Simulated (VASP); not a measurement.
# VASP on Zn2Re: levels and jobs varied, part 4 of 4

How do the results for Zn2Re move with the method? The cell is invented: other elements were put on sites of a known structure type. It may not be a known or stable phase. Left out of this account: 1 further run (relaxation: it ended without a result to show).

VASP 6.6.1, plane waves and PAW; the level of theory is named at each step.

So far, pressure (GPa): step 2 (rough relaxation of the start cell, PBE) 0.144; step 3 (second relaxation, PBE) 0.0925; step 4 (reference run, PBE) 0.0818; step 5 (self-consistent run (r2SCAN + SOC, through ASE)) -2.09.

## 6. Relaxing cell and atoms (BLYP + D3, through ASE)

This step: BLYP with D3, spin-polarised from a ferromagnetic start; plane waves and PAW (Zn, Re); invented cell (VASP 6.6.1).

System of this step: Zn2Re. It takes space group Fm-3m (No. 225, cubic). The conventional cell has a = 5.958 Å, b = 5.958 Å, c = 5.958 Å, α = 90.00°, β = 90.00°, γ = 90.00°. Nearest to Zn lie 4 Re at 2.58 Å. Nearest to Re lie 8 Zn at 2.58 Å. Farther neighbours are not listed.

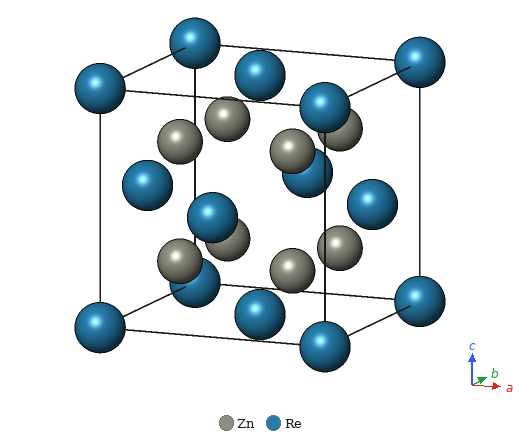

The cell of this step (zinc grey, rhenium blue). Some periodic images of atoms are drawn too.

Properties are meant for the cell that this level of theory prefers, so cell and atoms are relaxed first (ISIF = 3) until forces and stress are small; EDIFFG sets the threshold. BLYP comes from molecular chemistry and underbinds dense solids. A dispersion term adds the long-range attraction that semilocal functionals lack. D3 makes the C6 coefficients depend on coordination; zero damping switches the term off at short range.

run.py reads:

```python
import numpy as np
from ase.calculators.vasp import Vasp
from ase import Atoms

atoms = Atoms(['Zn', 'Zn', 'Re'],
              cell=[[-0.0, 2.97922574, 2.97922574], [2.97922574, -0.0, 2.97922574], [2.97922574, 2.97922574, -0.0]],
              scaled_positions=[[0.25, 0.25, 0.25], [0.75, 0.75, 0.75], [0.0, 0.0, 0.0]],
              pbc=True)

calc = Vasp(
    xc='blyp',
    pp='PBE',
    prec='Accurate',
    encut=400,
    ediff=1e-06,
    nelm=100,
    ismear=1,
    sigma=0.2,
    lreal=False,
    algo='Normal',
    ivdw=11,
    vdw_s6=1.0,
    vdw_s8=1.682,
    vdw_sr=1.094,
    nbands=23,
    ispin=2,
    lmaxmix=4,
    lorbit=11,
    lwave=False,
    lcharg=False,
    ibrion=2,
    nsw=60,
    isif=3,
    ediffg=-0.01,
    pp_version='64',
    setups={'Zn': '', 'Re': ''},
    kpts=(7, 7, 7),
    gamma=True,
    txt='vasp.out',
    custom={'VDW_SR8': '1'},
    magmom=[0.0, 0.0, 1.0],
)
atoms.calc = calc

print("energy (eV):", round(atoms.get_potential_energy(), 6))
print("Fermi level (eV):", round(calc.get_fermi_level(), 4))
print("forces (eV/A):")
print(np.round(atoms.get_forces(), 4))
print("stress (GPa, Voigt, tension positive):", np.round(atoms.get_stress() * 160.21766, 3))
print("magnetic moment (muB):", round(atoms.get_magnetic_moment(), 3))
print("cell (A, degrees):", np.round(atoms.cell.cellpar(), 4))
print("volume (A^3):", round(atoms.get_volume(), 4))
print("positions:")
print(np.round(atoms.get_scaled_positions(), 5))
```

PAW data sets: Zn and Re (PBE family, release 64).

Started as:

```
$ export ASE_VASP_COMMAND="mpirun -np 1 vasp_std"
$ python run.py
```

The program printed:

```text
energy (eV): -11.333894
Fermi level (eV): 3.2697
forces (eV/A):
[[ 0.  0.  0.]
 [-0. -0. -0.]
 [ 0.  0.  0.]]
stress (GPa, Voigt, tension positive): [-0.045 -0.045 -0.045 -0.    -0.    -0.   ]
magnetic moment (muB): 1.569
cell (A, degrees): [ 4.2089  4.2089  4.2089 60.     60.     60.    ]
volume (A^3): 52.7209
positions:
[[0.25 0.25 0.25]
 [0.75 0.75 0.75]
 [0.   0.   0.  ]]
```

Run time: 40 s. Hardware: 1 MPI rank of Intel Xeon Platinum 8488C (Sapphire Rapids), shared host; peak memory 0.19 GiB.

The INCAR that ASE wrote:

```
AGGAC = 1.000000
AGGAX = 1.000000
ALDAC = 0.000000
ENCUT = 400.000000
SIGMA = 0.200000
VDW_S6 = 1.000000
VDW_S8 = 1.682000
VDW_SR = 1.094000
ALDAX = 1.000000
EDIFF = 1.00e-06
EDIFFG = -1.00e-02
ALGO = Normal
GGA = B5
PREC = Accurate
IBRION = 2
ISIF = 3
ISMEAR = 1
ISPIN = 2
LMAXMIX = 4
LORBIT = 11
NBANDS = 23
NELM = 100
NSW = 60
IVDW = 11
MAGMOM = 2*0.0000 1*1.0000
LCHARG = .FALSE.
LWAVE = .FALSE.
LREAL = .FALSE.
VDW_SR8 = 1  # <Custom ASE key>
```

The KPOINTS that ASE wrote:

```
KPOINTS created by Atomic Simulation Environment
0
Gamma
7 7 7
0 0 0
```

VASP's own log, vasp.out:

```text
[banner, memory and clock lines left out]
running    1 mpi-ranks, on    1 nodes
 distrk:  each k-point on    1 cores,    1 groups
 distr:  one band on    1 cores,    1 groups

 POSCAR found type information on POSCAR ZnRe
 POSCAR found :  2 types and       3 ions
 [... a notice as in an earlier step ...]

 LDA part: xc-table for (Slater(with rela. corr.)+VWN5), standard interpolation
 POSCAR, INCAR and KPOINTS ok, starting setup
 FFT: planning ... GRIDC
 FFT: planning ... GRID_SOFT
 FFT: planning ... GRID
 WAVECAR not read
 entering main loop
       N       E                     dE             d eps       ncg     rms          rms(c)
DAV:   1     0.132729420713E+03    0.13273E+03   -0.13339E+04  2760   0.163E+03
DAV:   2    -0.254371802725E+01   -0.13527E+03   -0.12734E+03  2788   0.377E+02
DAV:   3    -0.958855978627E+01   -0.70448E+01   -0.69440E+01  2799   0.815E+01
DAV:   4    -0.964792074197E+01   -0.59361E-01   -0.59166E-01  2294   0.646E+00
DAV:   5    -0.964917379146E+01   -0.12530E-02   -0.12526E-02  2680   0.843E-01    0.238E+01
DAV:   6    -0.918649334188E+01    0.46268E+00   -0.16240E+00  2899   0.259E+01    0.928E+00
DAV:   7    -0.917490946036E+01    0.11584E-01   -0.98230E-02  2601   0.331E+00    0.457E+00
DAV:   8    -0.917214854124E+01    0.27609E-02   -0.10318E-02  3011   0.929E-01    0.143E+00
DAV:   9    -0.917203374941E+01    0.11479E-03   -0.15318E-03  2757   0.400E-01    0.141E-01
DAV:  10    -0.917206880943E+01   -0.35060E-04   -0.18171E-04  2921   0.204E-01    0.790E-02
DAV:  11    -0.917209859967E+01   -0.29790E-04   -0.53131E-05  2336   0.627E-02    0.358E-02
DAV:  12    -0.917210234558E+01   -0.37459E-05   -0.50976E-06  2501   0.241E-02    0.847E-03
DAV:  13    -0.917210257514E+01   -0.22956E-06   -0.38507E-07  1221   0.128E-02
   1 F= -.11335070E+02 E0= -.11333938E+02  d E =-.113351E+02  mag=     1.5812
 curvature:   0.00 expect dE= 0.000E+00 dE for cont linesearch  0.000E+00
 trial: gam= 0.00000 g(F)=  0.130E-45 g(S)=  0.202E-03 ort = 0.000E+00 (trialstep = 0.100E+01)
 search vector abs. value=  0.202E-03
 bond charge predicted
       N       E                     dE             d eps       ncg     rms          rms(c)
DAV:   1    -0.916749510996E+01    0.46072E-02   -0.55421E-02  2181   0.626E+00    0.609E-01
DAV:   2    -0.916415920590E+01    0.33359E-02   -0.14326E-02  2734   0.253E+00    0.178E-01
DAV:   3    -0.916385471126E+01    0.30449E-03   -0.66680E-04  3317   0.561E-01    0.108E-01
DAV:   4    -0.916378066824E+01    0.74043E-04   -0.45080E-05  3348   0.145E-01    0.653E-02
DAV:   5    -0.916373035609E+01    0.50312E-04   -0.19522E-05  3306   0.717E-02    0.259E-02
DAV:   6    -0.916373055402E+01   -0.19793E-06   -0.57141E-06  1822   0.199E-02
   2 F= -.11335095E+02 E0= -.11333894E+02  d E =-.249020E-04  mag=     1.5682
 trial-energy change:   -0.000025  1 .order   -0.000078   -0.000202    0.000046
 step:   0.4934(harm=  0.8142)  dis= 0.00000  next Energy=   -11.335113 (dE=-0.435E-04)
 reached required accuracy - stopping structural energy minimisation
```

Parts of OUTCAR (step 6):

```text
   k-points           NKPTS =     20   k-points in BZ     NKDIM =     20   number of bands    NBANDS=     23

   NELECT =      31.0000    total number of electrons

 Edisp (eV)   -2.16297

 E-fermi :   3.2697

 spin component 1
 k-point     1 :       0.0000    0.0000    0.0000
  band No.  band energies     occupation
    ...
     12       0.8222      1.00000
     13       0.8222      1.00000
     14       0.8222      1.00000
     15       2.7391      1.00057
     16       2.7391      1.00057
     17       7.0020     -0.00000
     18      11.1903      0.00000
     19      11.1903      0.00000
     20      11.1903      0.00000
     21      11.7324      0.00000
    ...

 k-point     2 :       0.1429    0.0000    0.0000
  band No.  band energies     occupation
    ...
     12       0.4460      1.00000
     13       0.9841      1.00000
     14       0.9841      1.00000
     15       2.6522      1.00006
     16       2.6522      1.00006
     17       7.3603      0.00000
     18       8.5344      0.00000
     19      10.0918      0.00000
     20      10.0918      0.00000
     21      11.2396      0.00000
    ...

 Edisp (eV)   -2.17136

  Total       0.01478     0.01478     0.01478     0.00000    -0.00000     0.00000
  in kB       0.44901     0.44901     0.44901     0.00000    -0.00000     0.00000
  external pressure =        0.45 kB  Pullay stress =        0.00 kB

 POSITION                                       TOTAL-FORCE (eV/Angst)
 -----------------------------------------------------------------------------------
      1.48806      1.48806      1.48806         0.000000      0.000000      0.000000
      4.46419      4.46419      4.46419        -0.000000     -0.000000     -0.000000
      2.97612      5.95225      2.97612         0.000000      0.000000      0.000000
 -----------------------------------------------------------------------------------
    total drift:                                0.000000      0.000000      0.000000

  FREE ENERGIE OF THE ION-ELECTRON SYSTEM (eV)
  ---------------------------------------------------
  free  energy   TOTEN  =       -11.3350948548 eV

  energy  without entropy=      -11.3314929617  energy(sigma->0) =      -11.33389422

 magnetization (x)
# of ion       s       p       d       tot
------------------------------------------
    1       -0.017  -0.011   0.037   0.009
    2       -0.017  -0.011   0.037   0.009
    3        0.034  -0.000   1.484   1.518
--------------------------------------------------
tot          0.000  -0.022   1.558   1.536

[... 5 parts as in an earlier step ...]

[... 17 further parts left out ...]
```

Dispersion corrections of this kind ignore metallic screening and tend to overbind metals.

The steps of the relaxation:

```
step  energy less that of the first step (eV)  largest force (eV/Å)  pressure (GPa)  volume (Å³)
   1                                   0.0000                0.0000           -0.20        52.89
   2                                   0.0000                0.0000            0.04        52.72
```

```
conventional cell, symmetrised  before  after  change
                         a (Å)   5.958  5.952  -0.1 %
                         b (Å)   5.958  5.952  -0.1 %
                         c (Å)   5.958  5.952  -0.1 %
              volume (Å³/atom)   17.63  17.57  -0.3 %
```

The relaxed structure:

```xyz
3
Lattice="0.0000 2.9761 2.9761 2.9761 0.0000 2.9761 2.9761 2.9761 0.0000" Properties=species:S:1:pos:R:3 pbc="T T T"
Zn    1.4881    1.4881    1.4881
Zn    4.4642    4.4642    4.4642
Re    0.0000    0.0000    0.0000
```

This step gave:

```
electrons                                         : 31
bands                                             : 23
irreducible k-points                              : 20
free energy (TOTEN)                               : -11.34 eV
energy at zero smearing                           : -11.33 eV
Fermi energy                                      : 3.270 eV
pressure                                          : 0.04490 GPa
moment of the cell, from the last line of the log : 1.568 μB
SCF cycles over all ionic steps                   : 19
```

Spin moment in the PAW sphere by atom:

```
atom  spin moment in the PAW sphere (μB)
 Zn1                                0.01
 Zn2                                0.01
 Re3                                1.52
```

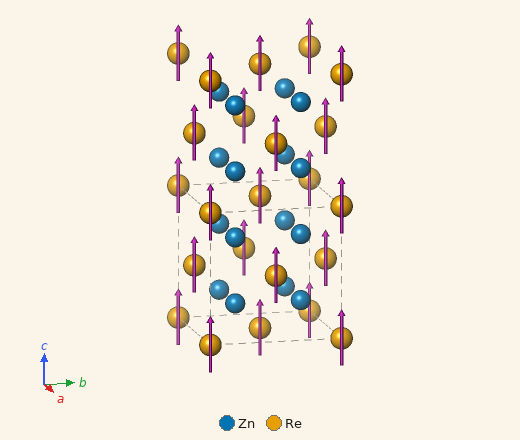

Spin moment in the PAW sphere as arrows, the longest 1.52 μB. Up and down stand for the sign. Arrows give size and sign along the axis of quantisation, drawn up and down the page. 1×1×2 conventional cells are drawn. Some periodic images of atoms are drawn too.

It ends with forces that vanish by symmetry and a pressure of 0.04 GPa.

## 7. Bands along the symmetry lines (PBE + SOC), changed input

This step: PBE, spin-orbit coupling; plane waves and PAW (Zn, Re); invented cell (VASP 6.6.1).

Levels along the symmetry lines show where the bands peak and cross; KPOINTS_OPT computes them in the converged potential. Some settings are moved from the usual, to see what they do.

INCAR reads:

```
SYSTEM = Zn2Re
PREC = Accurate
ENCUT = 400
EDIFF = 1E-06
NELM = 100
ISMEAR = -1
SIGMA = 0.05
LREAL = .FALSE.
ALGO = Normal
GGA = PE
LNONCOLLINEAR = .TRUE.
MAGMOM = 0 0 0 0 0 0 0 0 0
NBANDS = 42
GGA_COMPAT = .FALSE.
LASPH = .TRUE.
LSORBIT = .TRUE.
LMAXMIX = 4
LORBIT = 11
LWAVE = .FALSE.
LCHARG = .FALSE.
NELECT = 30.5
```

POSCAR reads:

```
Zn2Re
1.0
    0.0000000000      2.9792257372      2.9792257372
    2.9792257372      0.0000000000      2.9792257372
    2.9792257372      2.9792257372      0.0000000000
Zn Re
2 1
Direct
    0.2500000000      0.2500000000      0.2500000000
    0.7500000000      0.7500000000      0.7500000000
    0.0000000000      0.0000000000      0.0000000000
```

KPOINTS reads:

```
Automatic mesh
0
Monkhorst-Pack
5 5 5
0 0 0
```

KPOINTS_OPT reads:

```
Line mode
16
Line-mode
Reciprocal
  0.00000000   0.00000000   0.00000000 GAMMA
  0.50000000   0.00000000   0.50000000 X

  0.50000000   0.00000000   0.50000000 X
  0.50000000   0.25000000   0.75000000 W

  0.50000000   0.25000000   0.75000000 W
  0.37500000   0.37500000   0.75000000 K

  0.37500000   0.37500000   0.75000000 K
  0.00000000   0.00000000   0.00000000 GAMMA

  0.00000000   0.00000000   0.00000000 GAMMA
  0.50000000   0.50000000   0.50000000 L

  0.50000000   0.50000000   0.50000000 L
  0.62500000   0.25000000   0.62500000 U

  0.62500000   0.25000000   0.62500000 U
  0.50000000   0.25000000   0.75000000 W

  0.50000000   0.25000000   0.75000000 W
  0.50000000   0.50000000   0.50000000 L

  0.50000000   0.50000000   0.50000000 L
  0.37500000   0.37500000   0.75000000 K

  0.62500000   0.25000000   0.62500000 U
  0.50000000   0.00000000   0.50000000 X
```

Started as:

```
$ mpirun -np 1 vasp_ncl
```

The program printed:

```text
[... set-up lines as in an earlier step ...]
 entering main loop
       N       E                     dE             d eps       ncg     rms          rms(c)
DAV:   1     0.183877233086E+03    0.18388E+03   -0.12210E+04  1352   0.174E+03
DAV:   2     0.283298925033E+01   -0.18104E+03   -0.16997E+03  1316   0.577E+02
DAV:   3    -0.136843467376E+02   -0.16517E+02   -0.15927E+02  1390   0.153E+02
DAV:   4    -0.141138175024E+02   -0.42947E+00   -0.42529E+00  1384   0.217E+01
DAV:   5    -0.141223349318E+02   -0.85174E-02   -0.84950E-02  1352   0.385E+00BRMIX: very serious problems
 the old and the new charge density differ
 old charge density:    31.00000 new   30.50000
    0.199E+01
DAV:   6    -0.132707750116E+02    0.85156E+00   -0.33804E+00  1454   0.356E+01    0.814E+00
DAV:   7    -0.132460291407E+02    0.24746E-01   -0.17399E-01  1464   0.649E+00    0.580E+00
DAV:   8    -0.132374810575E+02    0.85481E-02   -0.13492E-02  1144   0.165E+00    0.246E+00
DAV:   9    -0.132339298111E+02    0.35512E-02   -0.27351E-03  1568   0.859E-01    0.140E-01
DAV:  10    -0.132338999746E+02    0.29837E-04   -0.28516E-04  1362   0.297E-01    0.544E-02
DAV:  11    -0.132339213940E+02   -0.21419E-04   -0.68659E-05  1456   0.122E-01    0.308E-02
DAV:  12    -0.132339246291E+02   -0.32351E-05   -0.27789E-06   942   0.230E-02    0.969E-03
DAV:  13    -0.132339243729E+02    0.25620E-06   -0.33486E-06   880   0.273E-02
   1 F= -.13233924E+02 E0= -.13213551E+02  d E =-.407477E-01  mag=    -0.0000    -0.0000    -0.0000
 Start KPOINTS_OPT (optional k-point list driver)
k-point batch [1-10\160]
       N       E                     dE             ncg
DAV:   1     0.117691109316E+04   -0.31389E+03     1370
DAV:   2    -0.660597424257E+03   -0.18375E+04     1308
DAV:   3    -0.828958062004E+03   -0.16836E+03     1396
DAV:   4    -0.833121300702E+03   -0.41632E+01     1384
DAV:   5    -0.833200899969E+03   -0.79599E-01     1406
DAV:   6    -0.833204574683E+03   -0.36747E-02     1188
DAV:   7    -0.833204827493E+03   -0.25281E-03     1398
DAV:   8    -0.833204850864E+03   -0.23371E-04     1064
DAV:   9    -0.833204853872E+03   -0.30087E-05     1008
DAV:  10    -0.833204854056E+03   -0.18353E-06      604
[...]
k-point batch [151-160\160]
       N       E                     dE             ncg
DAV:   1     0.113564951739E+04   -0.78162E+04     1378
DAV:   2    -0.618730009789E+03   -0.17544E+04     1334
DAV:   3    -0.773473731009E+03   -0.15474E+03     1326
DAV:   4    -0.777570479679E+03   -0.40967E+01     1376
DAV:   5    -0.777657166397E+03   -0.86687E-01     1328
DAV:   6    -0.777662004978E+03   -0.48386E-02     1338
DAV:   7    -0.777662434642E+03   -0.42966E-03     1240
DAV:   8    -0.777662484927E+03   -0.50285E-04     1252
DAV:   9    -0.777662490445E+03   -0.55176E-05     1032
DAV:  10    -0.777662490935E+03   -0.49002E-06      744
```

Wall time 4.8 min (1 MPI rank); peak memory 0.25 GiB.

From OUTCAR (step 7):

```text
NELECT = 30.5

 ion  position               nearest neighbor table
   1  0.250  0.250  0.250-   3 2.58   3 2.58   3 2.58   3 2.58   2 2.98   2 2.98   2 2.98   2 2.98
                             2 2.98   2 2.98
   2  0.750  0.750  0.750-   3 2.58   3 2.58   3 2.58   3 2.58   1 2.98   1 2.98   1 2.98   1 2.98
                             1 2.98   1 2.98
   3  0.000  0.000  0.000-   2 2.58   2 2.58   2 2.58   1 2.58   2 2.58   1 2.58   1 2.58   1 2.58

   k-points           NKPTS =     10   k-points in BZ     NKDIM =     10   number of bands    NBANDS=     42

 E-fermi :   2.3705

 k-point     1 :       0.0000    0.0000    0.0000
  band No.  band energies     occupation
    ...
     24       0.2494      1.00000
     25       0.2494      1.00000
     26       0.2494      1.00000
     27       0.5641      1.00000
     28       0.5641      1.00000
     29       2.5350      0.03588
     30       2.5350      0.03588
     31       2.5350      0.03588
     32       2.5350      0.03588
     33       6.7933      0.00000
    ...

  Total       -3.3318650     -3.3318650     -3.3318650      0.0000000     -0.0000000      0.0000000
  in kB     -100.9387113   -100.9387113   -100.9387113      0.0000000     -0.0000000      0.0000000
  external PRESSURE =    -100.9387113 kB  Pullay stress =       0.0000000 kB

 POSITION                                       TOTAL-FORCE (eV/Angst)
 -----------------------------------------------------------------------------------
      1.48961      1.48961      1.48961         0.000000      0.000000      0.000000
      4.46884      4.46884      4.46884        -0.000000     -0.000000     -0.000000
      0.00000      0.00000      0.00000        -0.000000      0.000000     -0.000000
 -----------------------------------------------------------------------------------
    total drift:                                0.000000      0.000000      0.000000

  FREE ENERGIE OF THE ION-ELECTRON SYSTEM (eV)
  ---------------------------------------------------
  free  energy   TOTEN  =       -13.2339243729 eV

  energy  without entropy=      -13.1931767038  energy(sigma->0) =      -13.21355054

 Spin-Orbit-Coupling matrix elements
 Ion:    1  E_soc:     -0.0078102
 Ion:    2  E_soc:     -0.0078102
 Ion:    3  E_soc:     -0.7552062

 magnetization (x)
# of ion       s       p       d       tot
------------------------------------------
    1        0.000  -0.000  -0.000  -0.000
    2        0.000   0.000  -0.000  -0.000
    3        0.000  -0.000   0.000   0.000
--------------------------------------------------
tot          0.000  -0.000  -0.000  -0.000

 magnetization (y)
# of ion       s       p       d       tot
------------------------------------------
    1        0.000  -0.000   0.000  -0.000
    2       -0.000   0.000   0.000   0.000
    3        0.000   0.000   0.000   0.000
--------------------------------------------------
tot         -0.000   0.000   0.000   0.000

 magnetization (z)
# of ion       s       p       d       tot
------------------------------------------
    1       -0.000   0.000  -0.000  -0.000
    2        0.000   0.000   0.000   0.000
    3        0.000   0.000   0.000   0.000
--------------------------------------------------
tot         -0.000   0.000  -0.000   0.000

[... 6 parts as in an earlier step ...]

[... 9 further parts left out ...]
```

The run converged; its settings lie outside those of the reference runs, so its numbers are set aside.

Settings moved from the usual: NELECT = 30.5.

NELECT differs from the neutral count, so the cell is charged against a uniform background: another system, not a numerical setting.

## 8. What came out

| Property | Result |
| --- | --- |
| pressure (PBE, 7×7×7 mesh) | 0.0818 GPa |
| pressure (r2SCAN + SOC, 3×3×3 mesh) | -2.09 GPa |
| relaxed volume (BLYP + D3, 7×7×7 mesh, ferromagnetic start) | 17.57 Å³/atom |
| relaxed conventional cell a, b, c (BLYP + D3, 7×7×7 mesh, ferromagnetic start) | 5.952, 5.952, 5.952 Å |
| space group after relaxing, within 0.02 Å (held by the run) (BLYP + D3, 7×7×7 mesh, ferromagnetic start) | Fm-3m (No. 225) |

Total energies from different functionals or data sets have different zeros and can't be compared. Rough relaxation of the start cell: The cell grew by 24.4 % in volume. Self-consistent run (r2SCAN + SOC, through ASE): Of the on-site spin-orbit energy by atom, the largest in size is -0.782 eV, on Re9; means by element: Zn -0.009, Re -0.782. Relaxing cell and atoms (BLYP + D3, through ASE): The cell shrank by 0.3 % in volume. Relaxing cell and atoms (BLYP + D3, through ASE): Of the spin moment in the PAW sphere by atom, the largest in size is 1.52 μB, on Re3. The k-sampling is coarse for a metal, so the Fermi level, moments, pressures and the shape of the cell carry errors. With an odd electron count and no spin the cell is a metal by construction. No search among competing phases was made. All values are for a static lattice at zero temperature.

[Lines on the potential files, build, host, timing and source positions are cut from VASP's logs without a mark.]

[Logs are printed without paths, hosts, clocks, repeated set-up lines and the standing remarks that a program may print on its own settings, such as how far it seeks lower states.]

[Hosts, paths, dates, database ids (printed as entryN), source tags and the programs' standing remarks are cut or masked in the printed files.]

[A measured line is paired with the nearest computed mode of its activity, which favours agreement.]

[In band tables of VASP the shares of atoms and orbitals are scaled to a sum of 1 inside the atoms' spheres.]
